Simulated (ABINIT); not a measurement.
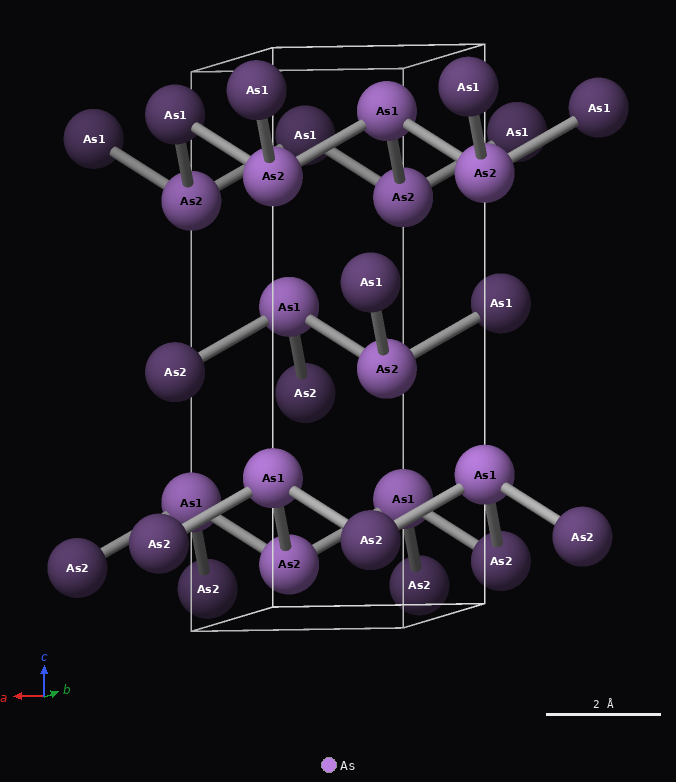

Figure 1. The structure as given in the input (ball-and-stick view of the cell 3 times as large as that of the calculation, set on its symmetry axes, seen at an oblique angle; neighbours outside the cell are drawn fainter; atoms are numbered from 1 in the order of the input). An atom can appear more than once, as a periodic image. Near neighbours in the periodic cell (some may lie outside the picture): As has 3 As at 2.52 Å.

G0W0 calculation, with input and output: As (part 1 of 3)

- system: As (R-3m, 2 atoms in the cell)
- method: Kohn-Sham DFT of a periodic cell, LDA, PseudoDojo NC SR LDA v0.4.1 standard, G0W0, no spin polarisation (ABINIT 10.8.3)

The structure derives from an entry of the Crystallography Open Database.

Input file:
```
ndtset 4

pp_dirpath "./"
pseudos "As.upf"

acell 3.9642631856 3.9642631856 3.9642631846 Angstrom
rprim
     0.4752280643     0.2743730522     0.8359890640
    -0.4752280643     0.2743730522     0.8359890640
     0.0000000000    -0.5487461020     0.8359890642
ntypat 1
znucl 33
natom 2
typat 1 1
chkprim 0
chksymtnons 0
tolsym 1.0e-6
xred
   0.2303097600   0.2303097600   0.2303097600
   0.7696902400   0.7696902400   0.7696902400

ecut 40.0
ecutsm 0.5

kptopt 1
ngkpt 5 5 5
nshiftk 1
shiftk 0.0 0.0 0.0
istwfk *1

ixc 7

occopt 1

nstep 80
diemac 6.0

iomode 3
prteig 0
prtebands 0

nband1 15
tolvrs1 1.0e-12
prtden1 1
prtwf1 0

iscf2 -2
getden2 1
nband2 154
nbdbuf2 14
tolwfr2 1.0e-12
nstep2 120
prtden2 0

optdriver3 3
getwfk3 2
nband3 140
ecuteps3 6.0
ecutwfn3 24.0
inclvkb3 2
gwcalctyp3 1
nfreqim3 12

optdriver4 4
getwfk4 2
nband4 140
ecuteps4 6.0
ecutsigx4 40.0
ecutwfn4 40.0
symsigma4 1
getscr4 3
gwcalctyp4 1
nomegasi4 10
omegasimax4 20.0 eV
gw_qprange4 0
```

Run as:
```bash
mpirun --bind-to none -np 4 abinit run.abi > log 2>&1
```

The program's output:
```
.Version 10.8.3 of ABINIT
 DATASET    1 : space group R-3 m (#166); Bravais hR (rhombohedral)
================================================================================
 Values of the parameters that define the memory need for DATASET  1.
     intxc =       0    ionmov =       0      iscf =       7    lmnmax =       6
     lnmax =       6     mgfft =      45  mpssoang =       3    mqgrid =    3001
     natom =       2  nloc_mem =       1    nspden =       1   nspinor =       1
    nsppol =       1      nsym =      12    n1xccc =    2501    ntypat =       1
    occopt =       1   xclevel =       1
       mpw =        3334          nfft =       91125          nkpt =          19
================================================================================
================================================================================

 DATASET    2 : space group R-3 m (#166); Bravais hR (rhombohedral)
================================================================================
 Values of the parameters that define the memory need for DATASET  2.
     intxc =       0    ionmov =       0      iscf =      -2    lmnmax =       6
     lnmax =       6     mgfft =      45  mpssoang =       3    mqgrid =    3001
     natom =       2  nloc_mem =       1    nspden =       1   nspinor =       1
    nsppol =       1      nsym =      12    n1xccc =    2501    ntypat =       1
    occopt =       1   xclevel =       1
       mpw =        3334          nfft =       91125          nkpt =          19
================================================================================
================================================================================

 DATASET    3 : space group R-3 m (#166); Bravais hR (rhombohedral)
================================================================================
 Values of the parameters that define the memory need for DATASET  3.
     intxc =       0    ionmov =       0      iscf =       7    lmnmax =       6
     lnmax =       6     mgfft =      36  mpssoang =       3    mqgrid =    3001
     natom =       2  nloc_mem =       1    nspden =       1   nspinor =       1
    nsppol =       1      nsym =      12    n1xccc =    2501    ntypat =       1
    occopt =       1   xclevel =       1
       mpw =        1555          nfft =       46656          nkpt =          19
================================================================================
================================================================================

 DATASET    4 : space group R-3 m (#166); Bravais hR (rhombohedral)
================================================================================
 Values of the parameters that define the memory need for DATASET  4.
     intxc =       0    ionmov =       0      iscf =       7    lmnmax =       6
     lnmax =       6     mgfft =      45  mpssoang =       3    mqgrid =    3001
     natom =       2  nloc_mem =       1    nspden =       1   nspinor =       1
    nsppol =       1      nsym =      12    n1xccc =    2501    ntypat =       1
    occopt =       1   xclevel =       1
       mpw =        3334          nfft =       91125          nkpt =          19
================================================================================
================================================================================

--------------------------------------------------------------------------------
------------- Echo of variables that govern the present computation ------------
--------------------------------------------------------------------------------
 -outvars: echo values of preprocessed input variables --------
            acell      7.4913717118E+00  7.4913717118E+00  7.4913717099E+00 Bohr
              amu      7.49215900E+01
          chkprim           0
      chksymtnons           0
           diemac      6.00000000E+00
             ecut1     4.00000000E+01 Hartree
             ecut2     4.00000000E+01 Hartree
             ecut3     2.40000000E+01 Hartree
             ecut4     4.00000000E+01 Hartree
          ecuteps1     0.00000000E+00 Hartree
          ecuteps2     0.00000000E+00 Hartree
          ecuteps3     6.00000000E+00 Hartree
          ecuteps4     6.00000000E+00 Hartree
         ecutsigx1     0.00000000E+00 Hartree
         ecutsigx2     0.00000000E+00 Hartree
         ecutsigx3     0.00000000E+00 Hartree
         ecutsigx4     4.00000000E+01 Hartree
           ecutsm      5.00000000E-01 Hartree
          ecutwfn1     0.00000000E+00 Hartree
          ecutwfn2     0.00000000E+00 Hartree
          ecutwfn3     2.40000000E+01 Hartree
          ecutwfn4     4.00000000E+01 Hartree
           getden1          0
           getden2          1
           getden3          0
           getden4          0
           getscr1          0
           getscr2          0
           getscr3          0
           getscr4          3
           getwfk1          0
           getwfk2          0
           getwfk3          2
           getwfk4          2
        gwcalctyp1          0
        gwcalctyp2          0
        gwcalctyp3          1
        gwcalctyp4          1
             iscf1          7
             iscf2         -2
             iscf3          7
             iscf4          7
              ixc           7
           jdtset        1    2    3    4
         kptrlatt        5    0    0      0    5    0      0    0    5
          kptrlen      3.56011008E+01
            natom           2
            nband1         15
            nband2        154
            nband3        140
            nband4        140
           nbdbuf1          0
           nbdbuf2         14
           nbdbuf3          0
           nbdbuf4          0
           ndtset           4
          nfreqim1         -1
          nfreqim2         -1
          nfreqim3         12
          nfreqim4         -1
            ngfft1         45      45      45
            ngfft2         45      45      45
            ngfft3         36      36      36
            ngfft4         45      45      45
             nkpt          19
         nomegasi1         12
         nomegasi2         12
         nomegasi3         12
         nomegasi4         10
           npweps1          0
           npweps2          0
           npweps3        175
           npweps4        175
          npwsigx1          0
          npwsigx2          0
          npwsigx3          0
          npwsigx4       3329
            nstep1         80
            nstep2        120
            nstep3         80
            nstep4         80
             nsym          12
           ntypat           1
       omegasimax1     1.83746611E+00 Hartree
       omegasimax2     1.83746611E+00 Hartree
       omegasimax3     1.83746611E+00 Hartree
       omegasimax4     7.34986444E-01 Hartree
        optdriver1          0
        optdriver2          0
        optdriver3          3
        optdriver4          4
           prtden1          1
           prtden2          0
           prtden3          1
           prtden4          1
        prtebands           0
           prteig           0
            prtwf1          0
            prtwf2          1
            prtwf3          1
            prtwf4          1
            rprim      4.7522806430E-01  2.7437305220E-01  8.3598906400E-01
                      -4.7522806430E-01  2.7437305220E-01  8.3598906400E-01
                       0.0000000000E+00 -5.4874610200E-01  8.3598906420E-01
          spgroup         166
           tolsym      1.00000000E-06
           tolvrs1     1.00000000E-12
           tolvrs2     0.00000000E+00
           tolvrs3     0.00000000E+00
           tolvrs4     0.00000000E+00
           tolwfr1     0.00000000E+00
           tolwfr2     1.00000000E-12
           tolwfr3     0.00000000E+00
           tolwfr4     0.00000000E+00
            typat      1  1
           xangst     -5.4254173161E-19  2.3176019417E-09  2.2897953712E+00
                       3.9910208521E-17  7.7453758832E-09  7.6524466387E+00
            xcart     -1.0252552846E-18  4.3796329388E-09  4.3270861359E+00
                       7.5419363732E-17  1.4636639161E-08  1.4461028340E+01
             xred      2.3030976000E-01  2.3030976000E-01  2.3030976000E-01
                       7.6969024000E-01  7.6969024000E-01  7.6969024000E-01
            znucl       33.00000

================================================================================

 chkinp: Checking input parameters for consistency, jdtset=   1.

 chkinp: Checking input parameters for consistency, jdtset=   2.

 chkinp: Checking input parameters for consistency, jdtset=   3.

 chkinp: Checking input parameters for consistency, jdtset=   4.

================================================================================
== DATASET  1 ==================================================================

--- !DatasetInfo
iteration_state: {dtset: 1, }
dimensions: {natom: 2, nkpt: 19, mband: 15, nsppol: 1, nspinor: 1, nspden: 1, mpw: 3334, }
cutoff_energies: {ecut:  40.0, pawecutdg:  -1.0, }
electrons: {nelect:   3.00000000E+01, charge:   0.00000000E+00, occopt:   1.00000000E+00, tsmear:   1.00000000E-02, }
meta: {optdriver: 0, ionmov: 0, optcell: 0, iscf: 7, paral_kgb: 0, }
...

 Exchange-correlation functional for the present dataset will be:
  LDA: Perdew-Wang 92 LSD fit to Ceperley-Alder data - ixc=7
  J.P.Perdew and Y.Wang, PRB 45, 13244 (1992)

 Real(R)+Recip(G) space primitive vectors, cartesian coordinates (Bohr,Bohr^-1):
 R(1)=  3.5601101  2.0554305  6.2627048  G(1)=  0.1404451  0.0810860  0.0532251
 R(2)= -3.5601101  2.0554305  6.2627048  G(2)= -0.1404451  0.0810860  0.0532251
 R(3)=  0.0000000 -4.1108610  6.2627048  G(3)=  0.0000000 -0.1621720  0.0532251
 Unit cell volume ucvol=  2.7496627E+02 bohr^3
 Angles (23,13,12)=  5.67484007E+01  5.67484007E+01  5.67484006E+01 degrees

 getcut: wavevector=  0.0000  0.0000  0.0000  ngfft=  45  45  45
         ecut(hartree)=     40.000   => boxcut(ratio)=   2.06300

--- Pseudopotential description ------------------------------------------------
- pspini: atom type   1  psp file is ./As.upf
  33.00000  15.00000  180309                  znucl, zion, pspdat
12 -1012 2 -1 1326                            pspcod,pspxc,lmax,lloc,mmax
     nproj     2     2     2

   1.68302232E+03                                ecore*ucvol(ha*bohr**3)
--------------------------------------------------------------------------------

================================================================================

--- !BeginCycle
iteration_state: {dtset: 1, }
solver: {iscf: 7, nstep: 80, nline: 4, wfoptalg: 0, }
tolerances: {tolvrs: 1.00E-12, }
...

     iter   Etot(hartree)      deltaE(h)  residm     vres2
 ETOT  1  -206.30222500638    -2.063E+02 1.652E+00 1.817E+03
 ETOT  2  -211.55603175657    -5.254E+00 8.867E-02 2.543E+03
 ETOT  3  -211.88627563767    -3.302E-01 3.425E-02 5.340E+02
 ETOT  4  -211.91920930139    -3.293E-02 1.672E-03 2.639E+02
 ETOT  5  -211.94012288532    -2.091E-02 1.708E-04 8.770E+01
 ETOT  6  -211.94999157557    -9.869E-03 1.333E-04 5.006E+00
 ETOT  7  -211.95049507840    -5.035E-04 1.106E-05 8.216E-01
 ETOT  8  -211.95059396527    -9.889E-05 2.931E-06 4.004E-03
 ETOT  9  -211.95059465557    -6.903E-07 2.840E-07 7.467E-06
 ETOT 10  -211.95059468163    -2.607E-08 5.404E-08 1.612E-06
 ETOT 11  -211.95059468521    -3.574E-09 6.866E-09 1.146E-06
 ETOT 12  -211.95059468588    -6.749E-10 1.569E-09 4.815E-08
 ETOT 13  -211.95059468596    -8.058E-11 1.782E-10 1.603E-08
 ETOT 14  -211.95059468598    -1.512E-11 2.293E-11 1.068E-09
 ETOT 15  -211.95059468598     2.728E-12 4.222E-12 5.240E-10
 ETOT 16  -211.95059468598    -1.990E-13 2.840E-13 6.893E-13

 At SCF step   16       vres2   =  6.89E-13 < tolvrs=  1.00E-12 =>converged.

 Cartesian components of stress tensor (hartree/bohr^3)
  sigma(1 1)= -5.76460332E-06  sigma(3 2)= -2.28194107E-11
  sigma(2 2)= -5.76468504E-06  sigma(3 1)=  0.00000000E+00
  sigma(3 3)=  2.63858265E-05  sigma(2 1)=  0.00000000E+00
```

Run time: the ABINIT run behind this (2 atoms in its input) took 6.5 min of wall time on 4 MPI ranks of Intel Xeon 6975P-C (Granite Rapids). The host was shared with other jobs.
